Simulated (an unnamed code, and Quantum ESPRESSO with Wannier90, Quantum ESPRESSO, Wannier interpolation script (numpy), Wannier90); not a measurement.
# LiTiTe2: Hall conductivities by two programs

Aim: run one cell of LiTiTe2 through two programs and see how far the Hall conductivities agree.

Main program and level: unnamed code, and Quantum ESPRESSO with Wannier90; PBE, plane waves, spinors with spin–orbit coupling; Wannier interpolation.

## 1. Set-up

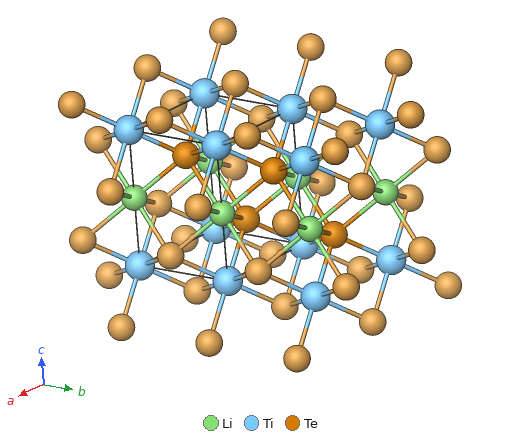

Start, viewed from a free direction; lithium green, titanium blue, tellurium orange. 1×2×1 cells are drawn. Some periodic images of atoms are drawn too.

The cell is taken from the Materials Project. The cell comes from a database of computed structures and need not be a phase that has been made.

## 2. SCF on spinors, the unnamed code

Without spin–orbit coupling the anomalous Hall conductivity of a collinear magnet vanishes, so the run uses two-component states. It also sets the energy scale for the windows of the Wannier step. With the coupling on, the direction of the moments lowers the symmetry and decides which components may be finite. A path through the zone is solved too, as a test for the model.

Starting order: parallel moments, majority spin along (0.00, 0.00, 1.00).

input.yaml reads:

```yaml
crystal:
  lattice:
    - [4.0021455302, 0.0, 0.0]
    - [-2.0010727651, 3.4659596988, 0.0]
    - [0.0, 0.0, 6.87854798]
  atoms:
    - { symbol: Li, position: [0.0, 0.0, 0.5] }
    - { symbol: Ti, position: [0.0, 0.0, 0.0], spin: 1.0, spin_axis: [0.0, 0.0, 1.0] }
    - { symbol: Te, position: [0.33333333, 0.66666667, 0.23863635] }
    - { symbol: Te, position: [0.66666667, 0.33333333, 0.76136365] }
kpoints:
  mp_grid: { grid: [6, 6, 3] }
  band_path:
    path:
      - [0.0, 0.0, 0.0]
      - [0.5, 0.0, 0.0]
      - [0.3333333333, 0.3333333333, 0.0]
      - [0.0, 0.0, 0.0]
      - [0.0, 0.0, 0.5]
      - [0.5, 0.0, 0.5]
    npoints: 15
scf:
  occupations: { method: fermi_dirac, width: 0.05 }
  n_extra_bands: 13
  max_iter: 120
hamiltonian:
  xc: pbe
  pseudopotentials: { kind: nc_fr }
magnetization:
  noncollinear: true
  spin_orbit: true
basis:
  ecutwfc: 910.0
output:
  write_bands: true
  eigenvalues: true
checkpoint:
  write: ck
```

Run with:

```console
dft run input.yaml --threads 4 --pin off --max-ram 9216MiB --backend cpu --events-out ev --progress --plain --runs-dir out
```

Numbers of over 12 decimals in the logs are rounded to 6 here.

The log of the run:

```text
Warning: basis.ecutwfc = 910 eV is below the records' recommended 1142.878222 eV, and the density's cutoff is lower with it unless basis.ecutrho_ratio is high enough to keep the records' density cutoff: compare with a run at a higher cutoff
scf.n_extra_bands = 13 over 47 filled bands (N_el = 47.0): the run solves 60 bands
Engine: dft, aarch64-unknown-linux-gnu
Pseudopotentials: kind: nc_fr
[...]
k-point 0: bands = [... 43 lower, 9.3056, 9.3695, 9.3846, 9.3865, 9.6331, 9.6681, 10.2475, 10.2515, ... 9 higher]
  k-point 1: bands = [... 43 lower, 8.9960, 9.2885, 9.2904, 9.5616, 9.6017, 9.7647, 10.2274, 10.2321, ... 9 higher]
  k-point 2: bands = [... 43 lower, 8.5408, 8.8867, 8.9529, 9.2398, 9.8195, 9.9070, 10.1071, 10.6255, ... 9 higher]
  k-point 16: bands = [... 43 lower, 7.1977, 7.2027, 7.3056, 9.6705, 9.8402, 9.8896, 10.5747, 10.6902, ... 9 higher]
[key lines of the parts left out:]
SCF converged after 15 iterations
Magnetization: |M| = 0.9428 μB,  M = (+0.0000, +0.0000, +0.9428) μB
Free energy (F): -7514.032617 eV
Fermi energy:    9.627832 eV
```

Run time: 73 s. Hardware: 4 threads of Arm Neoverse V2, shared host; peak memory 1.8 GiB; 4.8 min of CPU time.

Numbers from this step:

```yaml
fermi_energy: 9.628 eV
magnetization: 0.9428 μB
```

The run ends ferromagnetic, in the typed pattern.

The cutoff lies under the one recommended for these potentials, to save time; total energies need not be converged at it.

## 3. Wannier functions

Hall sums need up to millions of k-points, far too many to solve directly. Wannier functions carry the Hamiltonian from a coarse mesh to any point. States in the frozen window are kept exactly on the mesh, and the wide outer window gives the s and p orbitals states to project on.

Trial orbitals: Ti 4s, Ti 3d, Te 5s and Te 5p (28 spinor functions). The windows are counted from the Fermi energy of the run before: outer to 10.2 eV above it, frozen to 2.5 eV.

input.yaml, the sections that differ from step 2:

```yaml
kpoints:
  mp_grid: { grid: [6, 6, 3] }
checkpoint:
  read: ck
  post_process_only: true
output:
  wannier:
    kmesh: [4, 4, 3]
    projections:
      - { species: Ti, l: s, shell: 4 }
      - { species: Ti, l: d, shell: 3 }
      - { species: Te, l: s, shell: 5 }
      - { species: Te, l: p, shell: 5 }
    seedname: w
    disentanglement: { window: [-2.94, 19.84], frozen_window: [-2.94, 12.16] }
# crystal, scf, hamiltonian, magnetization, basis: as in step 2
```

The log of the run:

```text
[...]
Crystal: 4 atoms, lattice volume = 95.414 Å³
Basis set: ecut = 910 eV, 5889 PW (Γ)
Bands: 60, of which v1, the nominal top of the filled ones, is band 47 counted from 1 (46 counted from 0)
Symmetry: 6 space group operations + 6 with time reversal
[...]
k-points: 17 of 108 (time reversal used)
Projection manifold: j_resolved (fully-relativistic pseudo-atomic orbitals)
[...]
--- Band table (eV; the first three rows and the last of 17) ---
  k-point 0: bands = [... 43 lower, 9.3056, 9.3695, 9.3846, 9.3865, 9.6331, 9.6681, 10.2475, 10.2515, ... 9 higher]
  k-point 1: bands = [... 43 lower, 8.9960, 9.2885, 9.2904, 9.5616, 9.6017, 9.7647, 10.2274, 10.2321, ... 9 higher]
  k-point 2: bands = [... 43 lower, 8.5408, 8.8867, 8.9529, 9.2398, 9.8195, 9.9070, 10.1071, 10.6255, ... 9 higher]
  k-point 16: bands = [... 43 lower, 7.1977, 7.2027, 7.3056, 9.6705, 9.8402, 9.8896, 10.5747, 10.6902, ... 9 higher]
[key lines of the parts left out:]
Magnetization: |M| = 0.9428 μB,  M = (+0.0000, +0.0000, +0.9428) μB
Free energy (F): -7514.032617 eV
Fermi energy:    9.627832 eV
```

It took 1.7 min on 4 threads; peak memory 1.5 GiB; 6.6 min of CPU time.

The run warns that some states missed the solver's threshold; the test on the path below shows whether that reached the model.

The run wrote the overlaps, projections and energies for the next step.

## 4. Sums over the zone

Now the model is summed over the zone. Several meshes show the convergence; the finer ones use the symmetry of the state to skip equivalent points.

A script picks the subspace from the projections, lowers the spread by a short descent, and takes spin and orbital operators from the orthonormalised projections. Pairs of states closer than 0.02 eV are damped in the spin and orbital sums (the key broadening serves the optics alone). Meshes are rounded to multiples of the Wannier mesh, and the results are averaged over the point group, which imposes its zeros and equalities. The tops of the windows are set anew from the energies on the Wannier mesh. Vectors are given as (σ_yz, σ_zx, σ_xy). The axis is that of the majority spin, which the programs print as a positive magnetization (up less down electrons); the magnetic moment of electrons points against their spin, so papers that count along it give the other sign.

berry.in reads:

```
seed = w
model = projections
fermi_energy = 9.62783
temperature = 300
threads = 4
electrons = 17
moments = 0.000 0.000 0.001  0.000 0.000 0.737  -0.000 -0.000 -0.022  -0.000 -0.000 -0.022
meshes = 24 24 18  52 52 39  80 80 60
reduce_mesh = true
outer_window = -2.94 19.54
frozen_window = -2.94 12.41
subspace_iterations = 15
spread_steps = 150
start = atomic
broadening = 0.1
plane = -0.5 -0.5 -0.0  1 0 0  0 1 0
plane_points = 61
node_window = 0.2
node_mesh = 14
tight_binding_limit = true
bands_file = bands.tsv
path = 0 0 0  0.5 0 0  0.33333333 0.33333333 0  0 0 0  0 0 0.5  0.5 0 0.5
check_window = 1.5
```

Run with:

```console
python berry.py berry.in
```

The log of the run:

```text
Wannier interpolation of Berry-phase quantities

 bands 84, functions 28, k-points 48 (4 4 3), neighbours 8
 states in the outer window: 42 to 53; frozen: 26 to 27
 subspace: Omega_I = 48.8555 A^2 after 15 iterations; least singular value of the projections 2.72e-01; spread descent 150 steps; share on the trial orbitals 0.9701
 total spread 59.3216 A^2
   n      centre (A)                     spread (A^2)
   1    0.0000    0.0000    0.0000     5.6969
   2    0.0000    0.0000    0.0000     4.9158
   3    0.0000    0.0000    0.0000     1.3532
   4    0.0000    0.0000    0.0000     1.6094
   5    0.0000    0.0000    0.0000     1.4581
   6    0.0000    0.0000    0.0000     1.7855
[...]
sums are averaged over 12 operations of the point group (6 with time reversal)
 Fermi level of the model for 17 electrons at 300 K: 9.6472 eV (+19 meV from the typed one)

 bands on the path within 1.5 eV of the Fermi level: miss against the run's own, r.m.s. 16.3 meV, largest 115 meV (1300 levels)
 model ready after 9 s

 anomalous Hall conductivity at the Fermi level (S/cm)
   mesh            T = 0: yz          zx          xy    |  T: yz          zx          xy       seconds   points summed
   24   24   18          0.0         0.0      -107.0  |         0.0         0.0      -130.4       3.9     10368
   52   52   39          0.0         0.0       -40.7  |         0.0         0.0       -99.1       4.2     11088
   80   80   60          0.0         0.0      -744.4  |         0.0         0.0      -130.0      14.0     37488
 mesh 24 24 18: spin Hall z:xy x:yz y:zx      65.9     -46.9      -3.5; orbital   -1486.8    -130.5    2285.8; Nernst   0.000   0.000  -1.311
 mesh 52 52 39: spin Hall z:xy x:yz y:zx      48.3     -47.1      -6.2; orbital   -1519.6    -131.5    2272.9; Nernst   0.000   0.000  -1.569
 mesh 80 80 60: spin Hall z:xy x:yz y:zx      50.6     -47.1      -6.0; orbital   -1517.1    -131.8    2275.0; Nernst   0.000   0.000  -1.407
 without the off-diagonal position elements, mesh 52 52 39, at T:         0.0         0.0      -102.2
 largest part removed by the averaging on the shifted mesh 24 24 18 (noise of model and mesh): ahc 3, shc 2, ohc 31

 at the Fermi level, T = 300 K: states below 17.000, density of states 1.302 /eV a cell
 anomalous Nernst conductivity yz zx xy (A/(m K)):     0.000     0.000    -1.407
 plasma energies xx yy zz (eV):    1.282    1.282    0.697
 spin moment of the model (muB):    0.000    0.000    0.924
 orbital moment about the atoms (muB):   0.0000   0.0000  -0.0378
 spin Hall conductivity ((hbar/e) S/cm); rows current, columns field
   x        -3.4        0.0        0.0
             0.0        3.4      -47.1
             0.0        6.0        0.0
   y         0.0        3.4       47.1
             3.4        0.0        0.0
            -6.0        0.0        0.0
   z         0.0       50.6        0.0
           -50.6        0.0        0.0
             0.0        0.0        0.0
 orbital (atom-centred) Hall conductivity ((hbar/e) S/cm); rows current, columns field
   x      -266.4        0.0        0.0
             0.0      266.4     -131.8
             0.0    -2275.0        0.0
   y         0.0      266.4      131.8
           266.4        0.0        0.0
          2275.0        0.0        0.0
   z         0.0    -1517.1        0.0
          1517.1        0.0        0.0
             0.0        0.0        0.0
[...]
curvature map on 61 x 61 points: largest |Omega| x y z (A^2)        4.4        4.7       78.0

 touching points of neighbouring bands within 0.2 eV: 2 found (1 s; the search isn't exhaustive)
    k (fractional)              lower band  E-EF (eV)  Chern number
   0.0000   0.0004  -0.1280       17      -0.030       +1
  -0.0254   0.0248   0.1153       17      -0.088       +1

 done after 37 s
```

Elapsed: 38 s, on 4 threads; peak memory 0.26 GiB.

The model follows the run's bands within 1.5 eV of the Fermi energy to 16 meV r.m.s. and 115 meV at worst, inside the 50 and 400 meV that were set as limits.

On the meshes from coarse to fine the Hall conductivity along the spin axis at 300 K reads -130, -99 and -130 S/cm. The last step changes it by about 24 %, so the sum is not converged.

On the meshes from coarse to fine the spin Hall component z:xy at 300 K reads 66, 48 and 51 (hbar/e) S/cm. The last step changes it by about 5 %.

T = 300 K, mesh [80, 80, 60]. Table of anomalous Hall conductivity, xy by shift of the Fermi energy, zero at the neutral filling:

```tsv
shift of the Fermi energy (eV)	anomalous Hall conductivity, xy (S/cm)
-1.4	55.0
-1.2	43.4
-1.0	38.2
-0.8	94.2
-0.6	207
-0.4	513
-0.2	-363
0.0	-130
0.2	92.2
0.4	108
0.6	60.8
0.8	-7.3
1.0	-12.4
1.2	-249
1.4	34.5
```

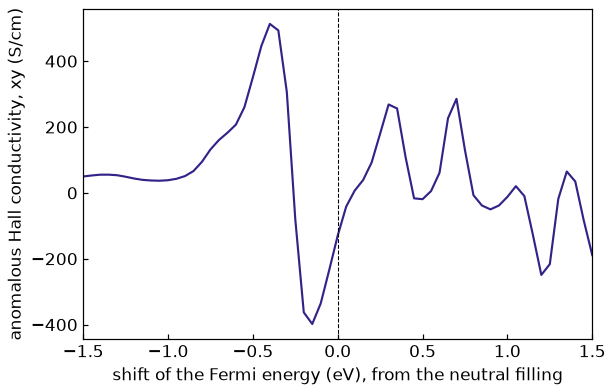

Anomalous Hall conductivity, xy, plotted against shift of the Fermi energy.

T = 300 K, mesh [80, 80, 60]. Table of spin Hall conductivity, z:xy by shift of the Fermi energy, zero at the neutral filling:

```tsv
shift of the Fermi energy (eV)	spin Hall conductivity, z:xy ((hbar/e) S/cm)
-1.50	455
-1.25	392
-1.00	336
-0.75	153
-0.50	-73.3
-0.25	98.2
0.00	50.6
0.25	-58.3
0.50	8.7
0.75	64.8
1.00	-13.2
1.25	-61.2
1.50	110
```

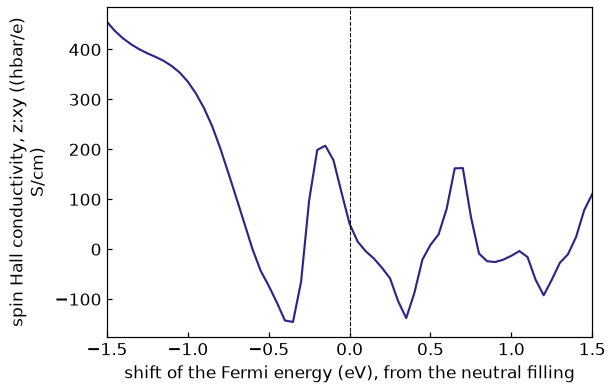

Spin Hall conductivity, z:xy, plotted against shift of the Fermi energy.

## 5. SCF on spinors, Quantum ESPRESSO

The second program starts from the same cell and the same pattern of moments (typed as fractions of the valence charge, somewhat larger).

Starting order: parallel moments, majority spin along (0.00, 0.00, 1.00).

scf.in reads:

```
&control
  calculation = 'scf', prefix = 'w', outdir = './tmp', pseudo_dir = './pseudo'
/
&system
  ibrav = 0, nat = 4, ntyp = 3
  ecutwfc = 71
  occupations = 'smearing', smearing = 'fd', degauss = 0.003675
  nbnd = 61
  noncolin = .true., lspinorb = .true.
  starting_magnetization(2) = 0.125, angle1(2) = 0.0000, angle2(2) = 0.0000
/
&electrons
  conv_thr = 1e-09, mixing_beta = 0.4, mixing_mode = 'plain', electron_maxstep = 100
/
CELL_PARAMETERS angstrom
 4.00214553 0.00000000 0.00000000
 -2.00107277 3.46595970 0.00000000
 0.00000000 0.00000000 6.87854798
ATOMIC_SPECIES
 Li 1.0 Li.upf
 Ti 1.0 Ti.upf
 Te 1.0 Te.upf
ATOMIC_POSITIONS crystal
 Li 0.00000000 0.00000000 0.50000000
 Ti 0.00000000 0.00000000 0.00000000
 Te 0.33333333 0.66666667 0.23863635
 Te 0.66666667 0.33333333 0.76136365
K_POINTS automatic
 6 6 3 0 0 0
```

Run with:

```console
OMP_NUM_THREADS=1 mpirun -n 4 pw.x -nk 4 -in scf.in > scf.out
```

The log of the run:

```text
[excerpt: banner, timings and solver notes left out]
Program PWSCF v.7.5 starts
     bravais-lattice index     =            0
     lattice parameter (alat)  =       7.5630  a.u.
     unit-cell volume          =     643.8871 (a.u.)^3
     number of atoms/cell      =            4
     number of atomic types    =            3
     number of electrons       =        47.00
     number of Kohn-Sham states=           61
[...]
Called by *egterg:
     Called by h_psi:
     General routines
     Parallel routines
=------------------------------------------------------------------------------=
   JOB DONE.
=------------------------------------------------------------------------------=
=------------------------------------------------------------------------------=
   JOB DONE.
=------------------------------------------------------------------------------=
[key lines of the parts left out:]
total magnetization       =     0.00    -0.00     0.94 Bohr mag/cell
!    total energy              =    -552.59082366 Ry
the Fermi energy is     9.6299 ev
convergence has been achieved in  39 iterations
```

Numbers from this step:

- Fermi energy: 9.630 eV
- magnetization: 0, 0, 0.94 μB
- absolute magnetization: 1.19 μB

The run ends ferromagnetic, in the typed pattern.

## 6. States on the Wannier mesh

This interface needs every point of a uniform mesh, without symmetry, and many empty states for the outer window.

nscf.in reads:

```
&control
  calculation = 'nscf', prefix = 'w', outdir = './tmp', pseudo_dir = './pseudo', verbosity = 'low'
/
&system
  ibrav = 0, nat = 4, ntyp = 3
  ecutwfc = 71
  occupations = 'smearing', smearing = 'fd', degauss = 0.003675
  nbnd = 74
  noncolin = .true., lspinorb = .true.
  starting_magnetization(2) = 0.125, angle1(2) = 0.0000, angle2(2) = 0.0000
  nosym = .true., noinv = .true.
/
&electrons
  conv_thr = 1e-09, mixing_beta = 0.4, mixing_mode = 'plain', electron_maxstep = 100, diago_full_acc = .true.
/
CELL_PARAMETERS angstrom
 4.00214553 0.00000000 0.00000000
 -2.00107277 3.46595970 0.00000000
 0.00000000 0.00000000 6.87854798
ATOMIC_SPECIES
 Li 1.0 Li.upf
 Ti 1.0 Ti.upf
 Te 1.0 Te.upf
ATOMIC_POSITIONS crystal
 Li 0.00000000 0.00000000 0.50000000
 Ti 0.00000000 0.00000000 0.00000000
 Te 0.33333333 0.66666667 0.23863635
 Te 0.66666667 0.33333333 0.76136365
K_POINTS crystal
48
 0.0000000000 0.0000000000 0.0000000000 0.02083333
 0.0000000000 0.0000000000 0.3333333333 0.02083333
 0.0000000000 0.0000000000 0.6666666667 0.02083333
 ... (the rest of the uniform mesh)
```

Run with:

```console
OMP_NUM_THREADS=1 mpirun -n 4 pw.x -nk 4 -in nscf.in > nscf.out
```

The log of the run:

```text
[excerpt: banner, timings and solver notes left out]
[banner, memory and clock lines left out]
     bravais-lattice index     =            0
     lattice parameter (alat)  =       7.5630  a.u.
     unit-cell volume          =     643.8871 (a.u.)^3
     number of atoms/cell      =            4
     number of atomic types    =            3
     number of electrons       =        47.00
     number of Kohn-Sham states=           74
     kinetic-energy cutoff     =      71.0000  Ry
     charge density cutoff     =     284.0000  Ry
[...]
6.5494   6.6266   6.8751   6.9766   7.4474   7.5418   9.5560   9.8347
    10.0101  10.3949  10.6073  10.8840  10.9381  11.4329  11.7388  12.1120
    13.4630  13.6748  13.9310  14.1629  14.7955  14.9574  15.8547  15.9137
    16.3654  16.4986  16.7837  16.9762  17.1686  17.3543  18.1812  18.2987
    19.0314  19.1406
     the Fermi energy is     9.6264 ev
     (compare with:     9.6299 eV, computed in scf)
     XML data file, pseudopotentials, collected wavefunctions
```

## 7. Overlaps, projections and spin matrices

Overlaps between neighbouring points give spreads and the position operator; the spin matrices serve the spin current.

pw2wan.in reads:

```
&inputpp
  outdir = './tmp', prefix = 'w', seedname = 'w'
  write_mmn = .true., write_amn = .true., write_spn = .true., spn_formatted = .true.
/
```

Run with:

```console
OMP_NUM_THREADS=1 mpirun -n 4 pw2wannier90.x -in pw2wan.in > pw2wannier90.out
```

The log of the run:

```text
[excerpt: banner, timings and solver notes left out]
[banner, memory and clock lines left out]
     Reading nscf_save data
     ./tmp/w.save/
     IMPORTANT: XC functional enforced from input :
     Exchange-correlation= PBE
                           (   1   4   3   4   0   0   0)
     Any further DFT definition will be discarded
     Please, verify this is what you really want
     Reading collected, re-writing distributed wavefunctions
      Spin CASE ( non-collinear )
  Wannier mode is: standalone
  -----------------
  *** Reading nnkp
  -----------------
[...]
0.000000    0.000000    0.000000  2  1  1    1.000000
[... cut ...]
  *** Compute  A projections
  Number of local k points =       48
  AMN calculated
  ---------------
  *** Compute  M
  ---------------
  Number of local k points =       48
  MMN calculated
  ------------------
  *** Compute  Spin
  ------------------
  Number of local k points =       48
  SPIN calculated
  *** Orbital terms are not computed
  *** SHC terms are not computed
  ----------------
  *** Write bands
  ----------------
  *** Plot info is not printed
  *** Parity info is not printed
  ------------
  *** Stop pp
  ------------
     Internal routines:
     Internal routines:
```

(Part 1 of 2 ends here.)

[Logs and program files are shortened in this print: banners, set-up blocks, solver, clock and traceback lines can be left out without a mark of their own.]

[Logs are printed without paths, hosts, clocks, repeated set-up lines and the standing remarks that a program may print on its own settings, such as how far it seeks lower states.]

[Hosts, paths, dates, database ids (printed as entryN), source tags and the programs' standing remarks are cut or masked in the printed files.]

[Where a cell is said to come from a database of computed structures, the database is the Materials Project.]

[Lattice constants of own cells that a recipe calls measured were typed without a cited source.]
